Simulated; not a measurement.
# GaN: biaxial against axial strain, part 3 of 3

Aim: for GaN, strain the cell in the xy plane and along z independently.

DFT PBE, scalar-relativistic, plane waves, PAW. The steps go on from the part before.

### Step 21. At p = 0.040, q = 0.080

input.yaml reads:

```yaml
crystal:
  lattice:
    - [0.0, 2.3436406318, 2.4337806561]
    - [2.3436406318, 0.0, 2.4337806561]
    - [2.3436406318, 2.3436406318, 0.0]
  atoms:
    - { symbol: Ga, position: [0.0, 0.0, 0.0] }
    - { symbol: "N", position: [0.75, 0.75, 0.75] }
basis:
  ecutwfc: 420
kpoints:
  mp_grid: { grid: [10, 10, 10] }
hamiltonian:
  xc: pbe
scf:
  occupations: { method: gaussian, width: 0.05 }
output:
  forces: true
  stress: true
  eigenvalues: true
  write_density: true
  write_potential: true
  elf: true
  volumetric_format: npy
```

Run with:

```bash
> dft run input.yaml --threads 1 --pin off --max-ram 2560MiB --backend cpu --events-out ev --progress --plain --runs-dir out
```

The log of the run, cut to the lines that bear on the results:

```text
Warning: RAYON_NUM_THREADS=1 ignored (pool sized by the plan → 1); use --threads N
[...]
Pseudopotentials: kind: paw
Pseudopotential: Ga, paw, valence charge 13, recommended cutoff 420 eV (normal), Ga.paw
Pseudopotential: N, paw, valence charge 5, recommended cutoff 420 eV (normal), N.paw
Functional definition: PBE
[...]
Crystal: 2 atoms, lattice volume = 26.736 Å³
[...]
  atom   1  Ga     0.00000000     0.00000000     0.00000000
  atom   2  N     -0.00000000     0.00000000    -0.00000000
[...]
--- Stress (GPa, compression-positive) ---
      -14.876069      -0.000000       0.000000
       -0.000000     -14.876069      -0.000000
        0.000000      -0.000000     -19.898646
  P = ⅓ Tr σ = -16.5503 GPa (-165.503 kbar)
--- Band table (eV; the first three rows and the last of 102) ---
  k-point 0: bands = ["-7.2586", "-5.9901", "-5.9576", "-5.9576", "-5.7818", "-5.7752", "7.3567", "7.5278", "7.5278", "8.1980", "16.7955", "16.7955", "16.9019"]
[...]
```

It took 5 s on 1 thread of Intel Xeon Platinum 8375C at 2.90GHz (Ice Lake), shared host; peak memory 0.39 GiB.

Axes a, b and c in the maps are those of this run's conventional cell (a, b, c = 3.314, 3.314, 4.868 Å).

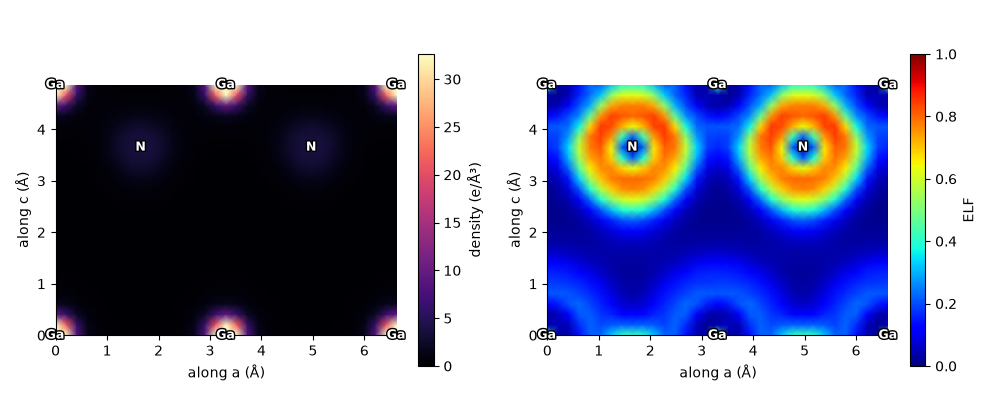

Density (left) and ELF (right) in a lattice plane of the grid's cell (edges 3.31 and 4.87 Å, at 0.000 of the third edge), which holds Ga and N. Only atoms in the plane are labelled; the density scale stops at 32.63 e/Å³. Both are smooth fields of the valence electrons: close to the nuclei they are not physical.

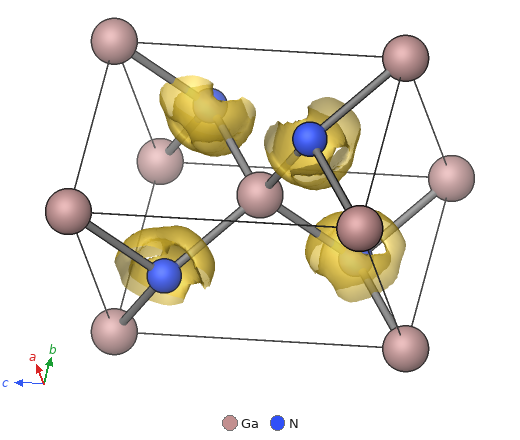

Surface of ELF = 0.79, drawn in one cell.

Maxima of ELF outside the ion cores: 0.85 on the N–Ga line, 0.7 Å from N; 0.85 in the shell around N, 0.7 Å from N.

### Step 22. p = 0.080, q = -0.040

input.yaml reads:

```yaml
crystal:
  lattice:
    - [0.0, 2.4337806561, 2.1633605832]
    - [2.4337806561, 0.0, 2.1633605832]
    - [2.4337806561, 2.4337806561, 0.0]
  atoms:
    - { symbol: Ga, position: [0.0, 0.0, 0.0] }
    - { symbol: "N", position: [0.75, 0.75, 0.75] }
basis:
  ecutwfc: 420
kpoints:
  mp_grid: { grid: [10, 10, 10] }
hamiltonian:
  xc: pbe
scf:
  occupations: { method: gaussian, width: 0.05 }
output:
  forces: true
  stress: true
  eigenvalues: true
```

Run with:

```bash
> dft run input.yaml --threads 1 --pin off --max-ram 2560MiB --backend cpu --events-out ev --progress --plain --runs-dir out
```

The log of the run, cut to the lines that bear on the results:

```text
[...]
SCF converged after 6 iterations
Free energy (F): -4167.742029 eV
[...]
E sigma→0 (E₀):  -4167.742029 eV
Fermi energy:    8.645654 eV
[...]
--- Forces (eV/Å), atoms counted from 1 ---
  atom   1  Ga    -0.00000000     0.00000000     0.00000000
  atom   2  N      0.00000000     0.00000000     0.00000000
[...]
--- Stress (GPa, compression-positive) ---
      -16.698763       0.000000       0.000000
        0.000000     -16.698763       0.000000
       -0.000000       0.000000      -4.918389
  P = ⅓ Tr σ = -12.7720 GPa (-127.720 kbar)
--- Band table (eV; the first three rows and the last of 102) ---
  k-point 0: bands = ["-6.9817", "-5.4543", "-5.4543", "-5.3625", "-5.2160", "-5.2107", "7.8918", "7.8918", "8.3102", "8.9811", "17.4934", "17.8397", "17.8397"]
[...]
```

Run time: 2.5 s. Hardware: 1 thread of Intel Xeon Platinum 8375C at 2.90GHz (Ice Lake), shared host; peak memory 0.39 GiB.

### Step 23. At p = 0.080, q = 0.040

input.yaml: that of step 22 with these lines changed.

```diff
@@ -2,4 +2,4 @@
   lattice:
-    - [0.0, 2.4337806561, 2.1633605832]
-    - [2.4337806561, 0.0, 2.1633605832]
+    - [0.0, 2.4337806561, 2.3436406318]
+    - [2.4337806561, 0.0, 2.3436406318]
     - [2.4337806561, 2.4337806561, 0.0]
```

Run with:

```bash
> dft run input.yaml --threads 1 --pin off --max-ram 2560MiB --backend cpu --events-out ev --progress --plain --runs-dir out
```

The log of the run, cut to the lines that bear on the results:

```text
Warning: RAYON_NUM_THREADS=1 ignored (pool sized by the plan → 1); use --threads N
[...]
[... 4 set-up lines as earlier in the session ...]
[...]
Crystal: 2 atoms, lattice volume = 27.764 Å³
[...]
  atom   1  Ga    -0.00000000     0.00000000    -0.00000000
  atom   2  N      0.00000000     0.00000000     0.00000000
[...]
--- Stress (GPa, compression-positive) ---
      -21.091907       0.000000       0.000000
       -0.000000     -21.091907       0.000000
        0.000000       0.000000     -16.744545
  P = ⅓ Tr σ = -19.6428 GPa (-196.428 kbar)
--- Band table (eV; the first three rows and the last of 102) ---
  k-point 0: bands = ["-7.4806", "-6.4657", "-6.4657", "-6.4371", "-6.2921", "-6.2862", "6.9451", "6.9451", "7.0917", "7.4886", "16.0539", "16.1654", "16.1654"]
[...]
```

Run time: 2.3 s. Hardware: 1 thread of Intel Xeon Platinum 8375C at 2.90GHz (Ice Lake), shared host; peak memory 0.38 GiB.

### Step 24. At p = -0.040, q = -0.040

input.yaml: that of step 23 with these lines changed.

```diff
@@ -2,5 +2,5 @@
   lattice:
-    - [0.0, 2.4337806561, 2.3436406318]
-    - [2.4337806561, 0.0, 2.3436406318]
-    - [2.4337806561, 2.4337806561, 0.0]
+    - [0.0, 2.1633605832, 2.1633605832]
+    - [2.1633605832, 0.0, 2.1633605832]
+    - [2.1633605832, 2.1633605832, 0.0]
   atoms:
```

Run with:

```bash
> dft run input.yaml --threads 1 --pin off --max-ram 2560MiB --backend cpu --events-out ev --progress --plain --runs-dir out
```

The log of the run, cut to the lines that bear on the results:

```text
Warning: RAYON_NUM_THREADS=1 ignored (pool sized by the plan → 1); use --threads N
[...]
[... 4 set-up lines as earlier in the session ...]
[...]
Crystal: 2 atoms, lattice volume = 20.250 Å³
[...]
  atom   1  Ga    -0.00000000     0.00000000    -0.00000000
  atom   2  N      0.00000000     0.00000000     0.00000000
[...]
--- Stress (GPa, compression-positive) ---
       35.842514      -0.000000      -0.000000
        0.000000      35.842514       0.000000
       -0.000000       0.000000      35.842514
  P = ⅓ Tr σ = 35.8425 GPa (358.425 kbar)
--- Band table (eV; the first three rows and the last of 47) ---
  k-point 0: bands = ["-5.4156", "-2.0331", "-2.0331", "-2.0331", "-1.5720", "-1.5720", "11.6425", "11.6425", "11.6425", "14.1403", "22.7324", "22.7324", "22.7324"]
[...]
```

It took 1.8 s on 1 thread of Intel Xeon Platinum 8375C at 2.90GHz (Ice Lake), shared host; peak memory 0.34 GiB.

### Step 25. At p = -0.040, q = 0.040

input.yaml: that of step 24 with these lines changed.

```diff
@@ -2,4 +2,4 @@
   lattice:
-    - [0.0, 2.1633605832, 2.1633605832]
-    - [2.1633605832, 0.0, 2.1633605832]
+    - [0.0, 2.1633605832, 2.3436406318]
+    - [2.1633605832, 0.0, 2.3436406318]
     - [2.1633605832, 2.1633605832, 0.0]
```

Run with:

```bash
> dft run input.yaml --threads 1 --pin off --max-ram 2560MiB --backend cpu --events-out ev --progress --plain --runs-dir out
```

The log of the run, cut to the lines that bear on the results:

```text
[...]
SCF converged after 6 iterations
Free energy (F): -4167.803665 eV
[...]
E sigma→0 (E₀):  -4167.803665 eV
Fermi energy:    11.366614 eV
[...]
--- Forces (eV/Å), atoms counted from 1 ---
  atom   1  Ga    -0.00000000     0.00000000     0.00000000
  atom   2  N      0.00000000     0.00000000     0.00000000
[...]
--- Stress (GPa, compression-positive) ---
       17.333406       0.000000       0.000000
       -0.000000      17.333406       0.000000
        0.000000       0.000000       5.917664
  P = ⅓ Tr σ = 13.5282 GPa (135.282 kbar)
--- Band table (eV; the first three rows and the last of 102) ---
  k-point 0: bands = ["-5.9785", "-3.2991", "-3.2009", "-3.2009", "-2.8842", "-2.8761", "10.0154", "10.4562", "10.4562", "12.2761", "20.8652", "20.8652", "21.0666"]
[...]
```

It took 2.3 s on 1 thread of Intel Xeon Platinum 8375C at 2.90GHz (Ice Lake), shared host; peak memory 0.37 GiB.

### Step 26. At p = 0.040, q = -0.040

input.yaml: that of step 25 with these lines changed.

```diff
@@ -2,5 +2,5 @@
   lattice:
-    - [0.0, 2.1633605832, 2.3436406318]
-    - [2.1633605832, 0.0, 2.3436406318]
-    - [2.1633605832, 2.1633605832, 0.0]
+    - [0.0, 2.3436406318, 2.1633605832]
+    - [2.3436406318, 0.0, 2.1633605832]
+    - [2.3436406318, 2.3436406318, 0.0]
   atoms:
```

Run with:

```bash
> dft run input.yaml --threads 1 --pin off --max-ram 2560MiB --backend cpu --events-out ev --progress --plain --runs-dir out
```

The log of the run, cut to the lines that bear on the results:

```text
[...]
SCF converged after 6 iterations
Free energy (F): -4167.872075 eV
[...]
E sigma→0 (E₀):  -4167.872075 eV
Fermi energy:    9.922805 eV
[...]
--- Forces (eV/Å), atoms counted from 1 ---
  atom   1  Ga    -0.00000000    -0.00000000    -0.00000000
  atom   2  N      0.00000000     0.00000000     0.00000000
[...]
--- Stress (GPa, compression-positive) ---
       -4.849554       0.000000       0.000000
        0.000000      -4.849554       0.000000
        0.000000       0.000000       3.399836
  P = ⅓ Tr σ = -2.0998 GPa (-20.998 kbar)
--- Band table (eV; the first three rows and the last of 102) ---
  k-point 0: bands = ["-6.5175", "-4.4019", "-4.4019", "-4.3288", "-4.1034", "-4.1018", "8.9836", "8.9836", "9.2985", "10.5471", "19.0562", "19.2827", "19.2827"]
[...]
```

It took 2.4 s on 1 thread of Intel Xeon Platinum 8375C at 2.90GHz (Ice Lake), shared host; peak memory 0.38 GiB.

### Step 27. Point p = 0.040, q = 0.040

input.yaml: that of step 26 with these lines changed.

```diff
@@ -2,4 +2,4 @@
   lattice:
-    - [0.0, 2.3436406318, 2.1633605832]
-    - [2.3436406318, 0.0, 2.1633605832]
+    - [0.0, 2.3436406318, 2.3436406318]
+    - [2.3436406318, 0.0, 2.3436406318]
     - [2.3436406318, 2.3436406318, 0.0]
```

Run with:

```bash
> dft run input.yaml --threads 1 --pin off --max-ram 2560MiB --backend cpu --events-out ev --progress --plain --runs-dir out
```

The log of the run, cut to the lines that bear on the results:

```text
[...]
SCF converged after 6 iterations
Free energy (F): -4167.812627 eV
[...]
E sigma→0 (E₀):  -4167.812627 eV
Fermi energy:    8.453158 eV
[...]
--- Forces (eV/Å), atoms counted from 1 ---
  atom   1  Ga    -0.00000000     0.00000000     0.00000000
  atom   2  N      0.00000000    -0.00000000     0.00000000
[...]
--- Stress (GPa, compression-positive) ---
      -12.677345       0.000000      -0.000000
        0.000000     -12.677345       0.000000
       -0.000000       0.000000     -12.677345
  P = ⅓ Tr σ = -12.6773 GPa (-126.773 kbar)
--- Band table (eV; the first three rows and the last of 47) ---
  k-point 0: bands = ["-7.0337", "-5.4665", "-5.4665", "-5.4665", "-5.2501", "-5.2501", "7.9664", "7.9664", "7.9664", "8.9371", "17.5487", "17.5487", "17.5487"]
[...]
```

Run time: 2 s. Hardware: 1 thread of Intel Xeon Platinum 8375C at 2.90GHz (Ice Lake), shared host; peak memory 0.32 GiB.

### Step 28. All points together

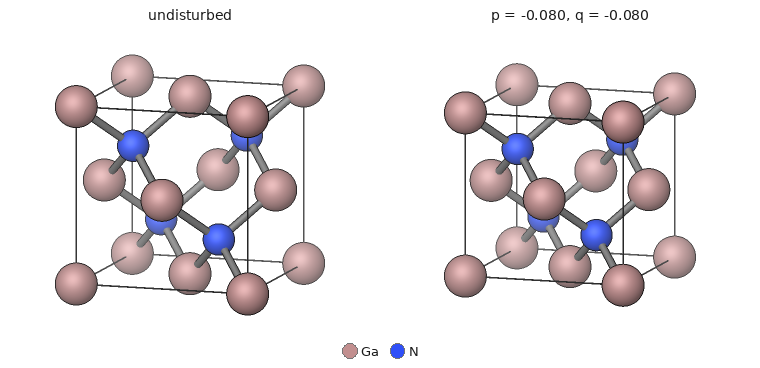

The undisturbed cell and the costliest point of the scan, at one scale, with neighbouring cells.

Energy above the undisturbed cell in meV/atom; points alike by symmetry are filled in, and a dash was not computed:

```
 p \ q  -0.080  -0.040  0.000  0.040  0.080
-0.080   602.7   419.4  289.3  208.6  173.7
-0.040   271.2   155.3   81.6   47.2   49.4
 0.000    94.0    30.3    0.0    0.9   31.0
 0.040    37.0    13.0   15.5   42.8   93.2
 0.080    72.4    78.1  104.7  151.1  215.8
```

Pressure in GPa:

| p \ q | -0.080 | -0.040 | 0.000 | 0.040 | 0.080 |
| --- | --- | --- | --- | --- | --- |
| -0.080 | 87.2 | 67.2 | 50.2 | 35.9 | 23.8 |
| -0.040 | 50.2 | 35.8 | 23.7 | 13.5 | 5.0 |
| 0.000 | 23.6 | 13.5 | 5.0 | -2.1 | -7.9 |
| 0.040 | 4.9 | -2.1 | -7.9 | -12.7 | -16.6 |
| 0.080 | -8.1 | -12.8 | -16.6 | -19.6 | -22.1 |

Gap on the mesh in eV:

| p \ q | -0.080 | -0.040 | 0.000 | 0.040 | 0.080 |
| --- | --- | --- | --- | --- | --- |
| -0.080 | 3.29 | 2.95 | 2.61 | 2.24 | 1.84 |
| -0.040 | 2.64 | 2.50 | 2.16 | 1.82 | 1.46 |
| 0.000 | 2.01 | 1.86 | 1.72 | 1.40 | 1.07 |
| 0.040 | 1.41 | 1.25 | 1.10 | 0.97 | 0.67 |
| 0.080 | 0.83 | 0.67 | 0.53 | 0.40 | 0.27 |

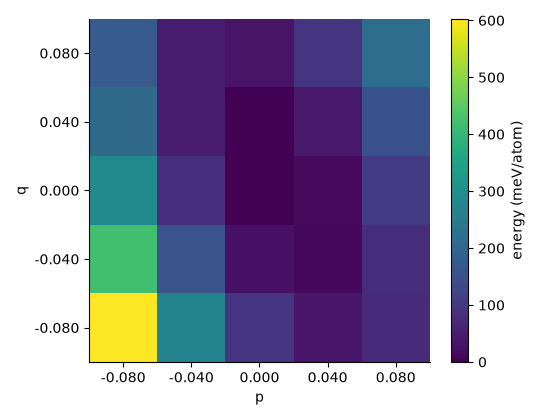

The energy map; blank cells were not computed.

### Step 29. Results

This closing draws on all 3 parts.

```
                         quantity                                        value
                    highest point  602.7 meV/atom at (p, q) = (-0.080, -0.080)
lowest point away from the origin               0.9 meV/atom at (0.000, 0.040)
```

What this shows: The undisturbed cell is the lowest computed point. At |p| = |q| = 0.080, points where p and q have the same sign cost 409.3 meV/atom on average, those of opposite sign 123.1: stretching in the plane is cheaper with a contraction along z. The gap on the mesh runs from 0.27 to 3.29 eV over the map.
